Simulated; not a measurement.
## Cost against accuracy in the optics of Cs2CdCl4

Settings are changed, step by step, from a base run on Cs2CdCl4.

Calculated with an electronic-structure code; DFT, PBEsol, plane-wave PAW, default files, scalar-relativistic, independent-particle optical response without local fields.

**1. The structure**

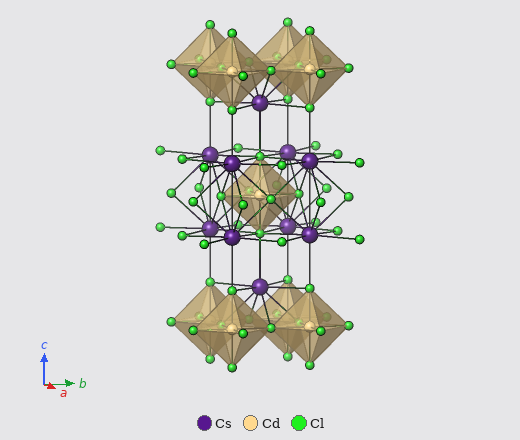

The cell as given, slightly off an axis (caesium purple, cadmium orange, chlorine green). This picture shows the conventional cell, with its axes. Some periodic images of atoms are drawn too.

**2. Spectrum**

The spectrum is a sum over vertical transitions between filled and empty bands at the fixed density, so many empty bands are needed.

The input, input.yaml:

```yaml
crystal:
  lattice:
    - [-2.63, 2.63, 8.44]
    - [2.63, -2.63, 8.44]
    - [2.63, 2.63, -8.44]
  atoms:
    - { symbol: Cs, position: [0.643, 0.643, 0.0] }
    - { symbol: Cs, position: [0.357, 0.357, 0.0] }
    - { symbol: Cd, position: [0.0, 0.0, 0.0] }
    - { symbol: Cl, position: [0.0, 0.5, 0.5] }
    - { symbol: Cl, position: [0.5, 0.0, 0.5] }
    - { symbol: Cl, position: [0.851, 0.851, 0.0] }
    - { symbol: Cl, position: [0.149, 0.149, 0.0] }
kpoints:
  mp_grid: { grid: [7, 7, 7] }
scf:
  occupations: { method: fixed }
hamiltonian:
  xc: pbesol
  pseudopotentials: { kind: paw }
output:
  optics:
    e_range: [0, 14]
    de: 0.05
    sigma: 0.1
    nscf_kmesh: { grid: [6, 6, 6] }
    bands: { spectra_wanted_up_to: 14 }
```

Launch:

```bash
> dft run input.yaml --threads 4 --pin off --max-ram 8192MiB --backend cpu --events-out ev --progress --plain --runs-dir out
```

Numbers of over 12 decimals in the logs are rounded to 6 here.

The program printed:

```text
[...]
Crystal: 7 atoms, lattice volume = 233.515 Å³
Basis set: ecut = 420 eV, 4589 PW (Γ), FFT grids on a1+a3, a2+a3, a3
Bands: 40, of which v1, the nominal top of the filled ones, is band 33 counted from 1 (32 counted from 0)
[...]
Space group: I4/mmm (ITA 139), of the structure as read, at distance tolerance 6.2e-5 Å
k-points: 40 of 343
[...]
preconditioner: auto → Resta (q_TF=auto, 2.210 Å⁻¹)  ε∞=3.2  [insulator: Δε(μ)=3.286 eV  Ē_g=12.567 eV  n_scr=32 (ndim 8)  ℏωp=18.5 eV  f_vac=0.125  ε∞_Penn≈3.2]
[...]
SCF 1 converged in 10 iterations: F = -23610.415664 eV  dr2 = 5.23e-12
[...]
SCF converged after 10 iterations
Free energy (F): -23610.415664 eV
[...]
Fermi energy:    2.692251 eV
[...]
(head of the table of spectra)
# eps_inf(xx yy zz) = 3.267656 3.267656 3.283771
# eps_inf_bands = all
# eps_inf_summed_bands(xx yy zz) = 3.206976 3.206976 3.223497
# eps_inf_completed(xx yy zz) = 3.267656 3.267656 3.283771
# k_sum = mesh_cells
# eps2_relative_error = 0.0047
# eps_inf_relative_error = 0.0043
# f_sum_n_eff(xx yy zz) = 43.333767 43.333767 43.420036 of n_electrons = 66.000000
# f_sum_n_eff_momentum_only(xx yy zz) = 47.927356 47.927356 48.131902
# n_bands = 96
# n_bands_set_by = photon_energy
# valid_up_to_ev = 19.745766
# evaluated_top_ev = 121.400000
# all_electron_strengths = true
# band_completion = completed
# lanczos_steps = 7
# wanted_up_to_ev = 14.000000
# change_inside_cells = 0.0001 (estimated)
```

Run time: 2.7 min. Hardware: 4 threads of Intel Xeon at 2.50GHz (Skylake/Cascade Lake), shared host; peak memory 2.4 GiB.

Read-outs, printed or worked out from the files:

```
electronic dielectric constant ε∞, mean over x, y and z (by symmetry where fewer were run) : 3.273
absorption onset, first axis (α over 10⁴ cm⁻¹, or the direct gap if that lies higher)      : 3.853 eV
main peak of Im epsilon, first axis                                                        : 8.266 eV
least direct gap on the mesh                                                               : 3.853 eV
bands summed                                                                               : 96
spectra valid up to                                                                        : 19.75 eV
program's estimate of the k-sum error in Im epsilon                                        : 0.47 %
electrons in the f-sum                                                                     : 43.33
```

The Im ε has structure finer than the step of the table below, so its rows give means over 1 eV, whole bins alone (the curve runs from 0 to 14 eV). Peaks (eV: height): E ∥ x or y 6.2: 3.13, 8.2: 4.70, 12.2: 3.58; E ∥ z 6.2: 4.16, 7.7: 4.34, 12.2: 3.74, 13.1: 3.22.

The Im ε by photon energy; means over each step:

```tsv
photon energy (eV)	E ∥ x or y	E ∥ z
3	0	0
4	0.569	0.423
5	1.24	0.728
6	2.20	2.58
7	2.45	3.16
8	3.70	3.41
9	3.03	3.07
10	1.98	2.40
11	2.20	2.60
12	3.16	2.94
13	2.69	2.95
```

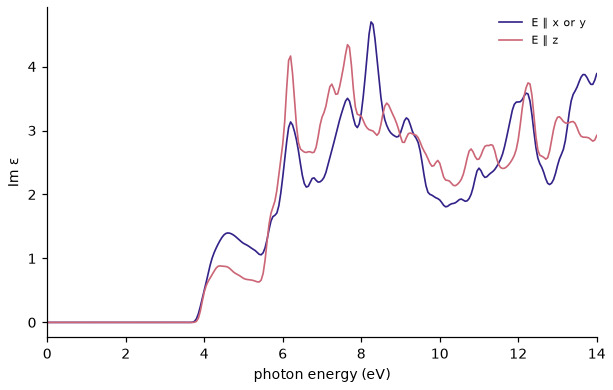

Im ε against photon energy.

**3. Scissors of 0.4 eV**

The gap is opened by hand; the transitions move up and the static response falls.

Edit input.yaml of step 2 so:

```diff
@@ -25,2 +25,3 @@
     sigma: 0.1
+    scissors: 0.4
     nscf_kmesh: { grid: [6, 6, 6] }
```

The program printed:

```text
[...]
Crystal: 7 atoms, lattice volume = 233.515 Å³
Basis set: ecut = 420 eV, 4589 PW (Γ), FFT grids on a1+a3, a2+a3, a3
Bands: 40, of which v1, the nominal top of the filled ones, is band 33 counted from 1 (32 counted from 0)
[...]
k-points: 40 of 343
[...]
SCF 1 converged in 10 iterations: F = -23610.415664 eV  dr2 = 5.23e-12
[...]
SCF converged after 10 iterations
Free energy (F): -23610.415664 eV
[...]
Fermi energy:    2.692251 eV
[...]
(head of the table of spectra)
# eps_inf(xx yy zz) = 3.168503 3.168503 3.185223
# eps_inf_bands = all
# eps_inf_summed_bands(xx yy zz) = 3.105751 3.105751 3.122408
# eps_inf_completed(xx yy zz) = 3.168503 3.168503 3.185223
# k_sum = mesh_cells
# eps2_relative_error = 0.0047
# eps_inf_relative_error = 0.0045
# f_sum_n_eff(xx yy zz) = 43.055453 43.055453 43.074467 of n_electrons = 66.000000
# f_sum_n_eff_momentum_only(xx yy zz) = 47.578816 47.578816 47.713780
# n_bands = 94
# n_bands_set_by = photon_energy
# valid_up_to_ev = 19.787678
# evaluated_top_ev = 121.250000
# all_electron_strengths = true
# band_completion = completed
# lanczos_steps = 7
# wanted_up_to_ev = 14.000000
# change_inside_cells = 0.0001 (estimated)
```

Wall time 2.5 min (4 threads); peak memory 2.4 GiB; 8.6 min of CPU time.

Read-outs, printed or worked out from the files:

```
electronic dielectric constant ε∞, mean over x, y and z (by symmetry where fewer were run) : 3.174
absorption onset, first axis (α over 10⁴ cm⁻¹, or the direct gap if that lies higher)      : 4.253 eV
main peak of Im epsilon, first axis                                                        : 8.666 eV
least direct gap on the mesh                                                               : 4.253 eV
bands summed                                                                               : 94
spectra valid up to                                                                        : 19.79 eV
electrons in the f-sum                                                                     : 43.06
```

The Im ε, E ∥ x or y has structure finer than the step of the table below, so its rows give means over 1 eV, whole bins alone (the curve runs from 0 to 14 eV). Peaks (eV: height): base run 6.2: 3.13, 8.2: 4.70, 12.2: 3.58; scissors of 0.4 eV 6.6: 3.13, 8.7: 4.70, 12.6: 3.58.

The runs together, line E ∥ x or y. Table of Im ε, E ∥ x or y by photon energy; means over each step:

```tsv
photon energy (eV)	base run	scissors of 0.4 eV
3	0	0
4	0.569	0.117
5	1.24	1.25
6	2.20	1.51
7	2.45	2.47
8	3.70	3.12
9	3.03	3.53
10	1.98	2.44
11	2.20	2.00
12	3.16	2.79
13	2.69	2.72
```

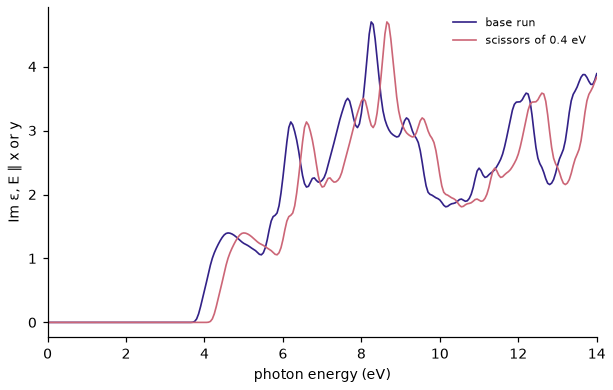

Im ε, E ∥ x or y against photon energy.

ε∞ goes from 3.27 to 3.17, the least direct gap goes from 3.85 to 4.25 eV, the onset goes from 3.85 to 4.25 eV and the main peak goes from 8.27 to 8.67 eV, at about the same cost.

**4. Scissors of 0.8 eV**

A scissors shift moves all empty bands up rigidly, as a cheap stand-in for the quasiparticle correction.

Edit input.yaml of step 3 so:

```diff
@@ -25,3 +25,3 @@
     sigma: 0.1
-    scissors: 0.4
+    scissors: 0.8
     nscf_kmesh: { grid: [6, 6, 6] }
```

The program printed:

```text
[...]
Crystal: 7 atoms, lattice volume = 233.515 Å³
Basis set: ecut = 420 eV, 4589 PW (Γ), FFT grids on a1+a3, a2+a3, a3
Bands: 40, of which v1, the nominal top of the filled ones, is band 33 counted from 1 (32 counted from 0)
[...]
k-points: 40 of 343
[...]
SCF 1 converged in 10 iterations: F = -23610.415664 eV  dr2 = 5.23e-12
[...]
SCF converged after 10 iterations
Free energy (F): -23610.415664 eV
[...]
Fermi energy:    2.692251 eV
[...]
(head of the table of spectra)
# eps_inf(xx yy zz) = 3.078871 3.078871 3.095846
# eps_inf_bands = all
# eps_inf_summed_bands(xx yy zz) = 3.014097 3.014097 3.030437
# eps_inf_completed(xx yy zz) = 3.078871 3.078871 3.095846
# k_sum = mesh_cells
# eps2_relative_error = 0.0047
# eps_inf_relative_error = 0.0046
# f_sum_n_eff(xx yy zz) = 42.780695 42.780695 42.728502 of n_electrons = 66.000000
# f_sum_n_eff_momentum_only(xx yy zz) = 47.247224 47.247224 47.260427
# n_bands = 92
# n_bands_set_by = photon_energy
# valid_up_to_ev = 19.763233
# evaluated_top_ev = 121.400000
# all_electron_strengths = true
# band_completion = completed
# lanczos_steps = 7
# wanted_up_to_ev = 14.000000
# change_inside_cells = 0.0001 (estimated)
```

Wall time 2.5 min (4 threads); peak memory 2.4 GiB.

Numbers from this step:

```
electronic dielectric constant ε∞, mean over x, y and z (by symmetry where fewer were run) : 3.085
absorption onset, first axis (α over 10⁴ cm⁻¹, or the direct gap if that lies higher)      : 4.653 eV
main peak of Im epsilon, first axis                                                        : 9.066 eV
least direct gap on the mesh                                                               : 4.653 eV
bands summed                                                                               : 92
spectra valid up to                                                                        : 19.76 eV
electrons in the f-sum                                                                     : 42.78
```

The Im ε, E ∥ x or y has structure finer than the step of the table below, so its rows give means over 1 eV, whole bins alone (the curve runs from 0 to 14 eV). Peaks (eV: height): base run 6.2: 3.13, 8.2: 4.70, 12.2: 3.58; scissors of 0.8 eV 7.0: 3.13, 9.1: 4.70, 13.0: 3.58.

The runs together, line E ∥ x or y. Table of Im ε, E ∥ x or y by photon energy; means over each step:

```tsv
photon energy (eV)	base run	scissors of 0.8 eV
3	0	0
4	0.569	9.6e-5
5	1.24	0.847
6	2.20	1.23
7	2.45	2.37
8	3.70	2.70
9	3.03	3.66
10	1.98	2.85
11	2.20	1.90
12	3.16	2.35
13	2.69	3.11
```

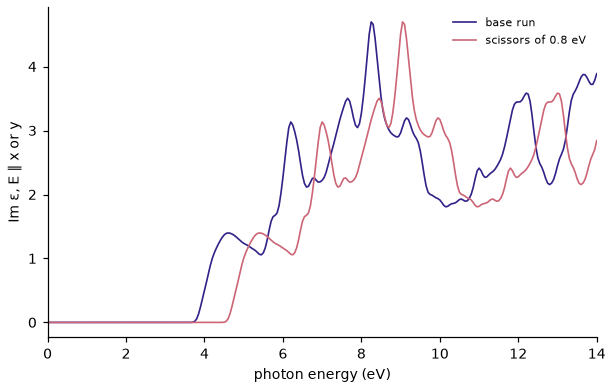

Im ε, E ∥ x or y against photon energy.

ε∞ goes from 3.27 to 3.08, the least direct gap goes from 3.85 to 4.65 eV, the onset goes from 3.85 to 4.65 eV and the main peak goes from 8.27 to 9.07 eV, at about the same cost.

**5. Scissors of 1.2 eV**

Edit input.yaml of step 4 so:

```diff
@@ -25,3 +25,3 @@
     sigma: 0.1
-    scissors: 0.8
+    scissors: 1.2
     nscf_kmesh: { grid: [6, 6, 6] }
```

The program printed:

```text
[...]
Crystal: 7 atoms, lattice volume = 233.515 Å³
Basis set: ecut = 420 eV, 4589 PW (Γ), FFT grids on a1+a3, a2+a3, a3
Bands: 40, of which v1, the nominal top of the filled ones, is band 33 counted from 1 (32 counted from 0)
[...]
k-points: 40 of 343
[...]
SCF 1 converged in 10 iterations: F = -23610.415664 eV  dr2 = 5.23e-12
[...]
SCF converged after 10 iterations
Free energy (F): -23610.415664 eV
[...]
Fermi energy:    2.692251 eV
[...]
(head of the table of spectra)
# eps_inf(xx yy zz) = 2.997128 2.997128 3.014489
# eps_inf_bands = all
# eps_inf_summed_bands(xx yy zz) = 2.928893 2.928893 2.945428
# eps_inf_completed(xx yy zz) = 2.997128 2.997128 3.014489
# k_sum = mesh_cells
# eps2_relative_error = 0.0048
# eps_inf_relative_error = 0.0042
# f_sum_n_eff(xx yy zz) = 42.344220 42.344220 42.297355 of n_electrons = 66.000000
# f_sum_n_eff_momentum_only(xx yy zz) = 46.718936 46.718936 46.715573
# n_bands = 89
# n_bands_set_by = photon_energy
# valid_up_to_ev = 19.540572
# evaluated_top_ev = 121.250000
# all_electron_strengths = true
# band_completion = completed
# lanczos_steps = 8
# wanted_up_to_ev = 14.000000
# change_inside_cells = 0.0002 (estimated)
```

Wall time 2.3 min (4 threads); peak memory 2.2 GiB.

This step gave:

* electronic dielectric constant ε∞, mean over x, y and z (by symmetry where fewer were run): 3.003
* absorption onset, first axis (α over 10⁴ cm⁻¹, or the direct gap if that lies higher): 5.053 eV
* main peak of Im epsilon, first axis: 9.466 eV
* least direct gap on the mesh: 5.053 eV
* bands summed: 89
* spectra valid up to: 19.54 eV
* program's estimate of the k-sum error in Im epsilon: 0.48 %
* electrons in the f-sum: 42.34

The Im ε, E ∥ x or y has structure finer than the step of the table below, so its rows give means over 1 eV, whole bins alone (the curve runs from 0 to 14 eV). Peaks (eV: height): base run 6.2: 3.13, 8.2: 4.70, 12.2: 3.58; scissors of 1.2 eV 7.4: 3.13, 9.4: 4.70, 13.4: 3.58.

The runs together, line E ∥ x or y. Im ε, E ∥ x or y against photon energy; means over each step:

```tsv
photon energy (eV)	base run	scissors of 1.2 eV
3	0	0
4	0.569	0
5	1.24	0.315
6	2.20	1.28
7	2.45	1.88
8	3.70	2.37
9	3.03	3.49
10	1.98	3.28
11	2.20	2.18
12	3.16	2.09
13	2.69	3.04
```

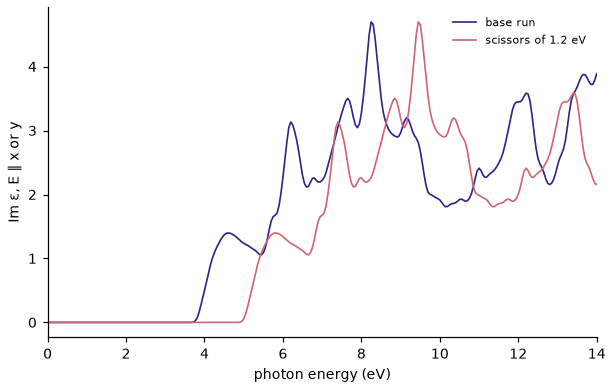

Im ε, E ∥ x or y, plotted against photon energy.

ε∞ goes from 3.27 to 3.00, the least direct gap goes from 3.85 to 5.05 eV, the onset goes from 3.85 to 5.05 eV and the main peak goes from 8.27 to 9.47 eV, at about the same cost.

**6. Scissors of 1.6 eV**

Edit input.yaml of step 5 so:

```diff
@@ -25,3 +25,3 @@
     sigma: 0.1
-    scissors: 1.2
+    scissors: 1.6
     nscf_kmesh: { grid: [6, 6, 6] }
```

The program printed:

```text
[...]
Crystal: 7 atoms, lattice volume = 233.515 Å³
Basis set: ecut = 420 eV, 4589 PW (Γ), FFT grids on a1+a3, a2+a3, a3
Bands: 40, of which v1, the nominal top of the filled ones, is band 33 counted from 1 (32 counted from 0)
[...]
k-points: 40 of 343
[...]
SCF 1 converged in 10 iterations: F = -23610.415664 eV  dr2 = 5.23e-12
[...]
SCF converged after 10 iterations
Free energy (F): -23610.415664 eV
[...]
Fermi energy:    2.692251 eV
[...]
(head of the table of spectra)
# eps_inf(xx yy zz) = 2.922507 2.922507 2.939844
# eps_inf_bands = all
# eps_inf_summed_bands(xx yy zz) = 2.850479 2.850479 2.867418
# eps_inf_completed(xx yy zz) = 2.922507 2.922507 2.939844
# k_sum = mesh_cells
# eps2_relative_error = 0.0049
# eps_inf_relative_error = 0.0049
# f_sum_n_eff(xx yy zz) = 41.923295 41.923295 41.910357 of n_electrons = 66.000000
# f_sum_n_eff_momentum_only(xx yy zz) = 46.159342 46.159342 46.206457
# n_bands = 87
# n_bands_set_by = photon_energy
# valid_up_to_ev = 19.302741
# evaluated_top_ev = 121.400000
# all_electron_strengths = true
# band_completion = completed
# lanczos_steps = 7
# wanted_up_to_ev = 14.000000
# change_inside_cells = 0.0002 (estimated)
```

Elapsed: 2.2 min, on 4 threads; peak memory 2.2 GiB; 7.9 min of CPU time.

Read-outs, printed or worked out from the files:

| Item | Value |
| --- | --- |
| electronic dielectric constant ε∞, mean over x, y and z (by symmetry where fewer were run) | 2.928 |
| absorption onset, first axis (α over 10⁴ cm⁻¹, or the direct gap if that lies higher) | 5.453 eV |
| main peak of Im epsilon, first axis | 9.866 eV |
| least direct gap on the mesh | 5.453 eV |
| bands summed | 87 |
| spectra valid up to | 19.30 eV |
| program's estimate of the k-sum error in Im epsilon | 0.49 % |
| electrons in the f-sum | 41.92 |

(Continued in part 2 of 2.)

[Logs are printed without paths, hosts, clocks, repeated set-up lines and the standing remarks that a program may print on its own settings, such as how far it seeks lower states.]

[Hosts, paths, dates, database ids (printed as entryN), source tags and the programs' standing remarks are cut or masked in the printed files.]
